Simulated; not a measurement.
# Single-point calculation, with input and output: CH$_{2}$FSi (charge +1)

- system: CH$_{2}$FSi, charge +1
- method: RHF-CCSD(T), frozen core/def2-TZVPP

The geometry comes from this level: PBE0-D4/def2-TZVP.

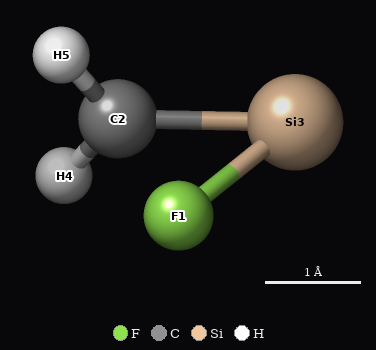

Fig. 1: The structure (ball-and-stick view, seen at a tilt; atoms are numbered from 1 in the order of the input). Bond lengths as drawn: C–H 1.09 Å, C–Si 1.87 Å and F–Si 1.82 Å.

### Results in brief

- outcome: converged
- total energy: −11637.1756 eV
- mean-field energy: −11622.6496 eV
- CCSD correlation: −13.9975 eV
- (T) correction: −0.5285 eV
- T1 diagnostic: 0.017
- SCF solution under orbital rotations: stable
- hardware: 2 threads of Intel Xeon, 11 GiB of memory available, shared host
- wall time: 6 s (CPU time 11 s)
- peak memory: 0.77 GiB

### Input
```yaml
crystal:
  periodic: [false, false, false]
  atoms:
    - {symbol: F, position_ang: [0.864015, -0.999762, 0.596574]}
    - {symbol: C, position_ang: [0.077179, 0.325370, 0.812096]}
    - {symbol: Si, position_ang: [-0.211235, -0.566728, -0.801532]}
    - {symbol: H, position_ang: [-0.542865, 0.158270, 1.691394]}
    - {symbol: H, position_ang: [0.833689, 1.100356, 0.924497]}
basis:
  gaussian: {orbitals: def2-TZVPP}
total_charge: 1
correlation: {method: ccsd_t}
```

Launched with:
```bash
dft run in.yaml --threads 2 --pin off --events-out ev --progress --plain --max-ram 4352MiB
```

### Output
```
Functional definition: HF
  name "HF"
  cite "Fock, Z. Phys. 61, 126 (1930) doi:10.1007/BF01340294"
  parent pbe
  exchange = exact_x
  correlation = 0
799 factors; integrals over basis functions are off by at most 7.7e-4 eV
mean field evaluation 1: about -11617.2167 eV, gradient 5.4e1 eV
mean field evaluation 2: about -11617.2234 eV, gradient 5.4e1 eV
mean field evaluation 4: about -11622.5792 eV, gradient 4.5e0 eV
mean field evaluation 8: about -11622.6490 eV, gradient 2.9e-1 eV
mean field evaluation 16: about -11622.6343 eV, gradient 1.5e0 eV
mean field -11622.64960119 eV, -427.1244947288 hartree, gradient 7.4e-6 eV, S^2 0.000000; 0 other end points of the search recorded, 0 dependent functions left out
7 core orbitals not correlated: weight in the atoms' cores, before any rotation towards them, 1.000 or more for the frozen orbitals, at most 0.000 for the correlated occupied ones
reference -11622.64960119 eV, -427.1244947288 hartree; 8, 8 occupied and 117, 117 virtual orbitals, 799 factors
second order -13.32998511 eV of doubles, -0.00000000 eV of singles
cycle   1  -13.47635879 eV  change   -1.5e-1 eV  update   1.0e-1
cycle   2  -13.87923736 eV  change   -4.0e-1 eV  update   3.8e-2
cycle   3  -14.01257439 eV  change   -1.3e-1 eV  update   2.1e-2
cycle   4  -13.99769084 eV  change    1.5e-2 eV  update   4.8e-3
cycle   5  -13.99631173 eV  change    1.4e-3 eV  update   2.2e-3
cycle   6  -13.99790104 eV  change   -1.6e-3 eV  update   8.7e-4
cycle   7  -13.99752374 eV  change    3.8e-4 eV  update   4.0e-4
cycle   8  -13.99743726 eV  change    8.6e-5 eV  update   1.5e-4
cycle   9  -13.99753261 eV  change   -9.5e-5 eV  update   5.3e-5
cycle  10  -13.99751777 eV  change    1.5e-5 eV  update   1.8e-5
```

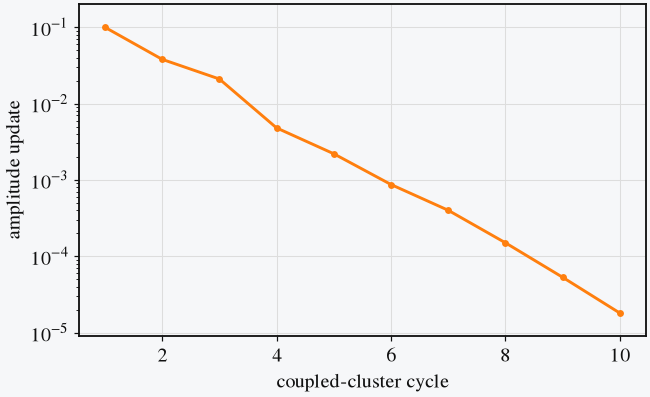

Fig. 2: Convergence of the coupled-cluster equations: amplitude update against the coupled-cluster cycle. The residual falls at every step.

```
perturbative correction -0.52848558 eV, -0.0194214870 hartree
Total energy: -11637.17560454 eV, -427.6583155058 hartree
```
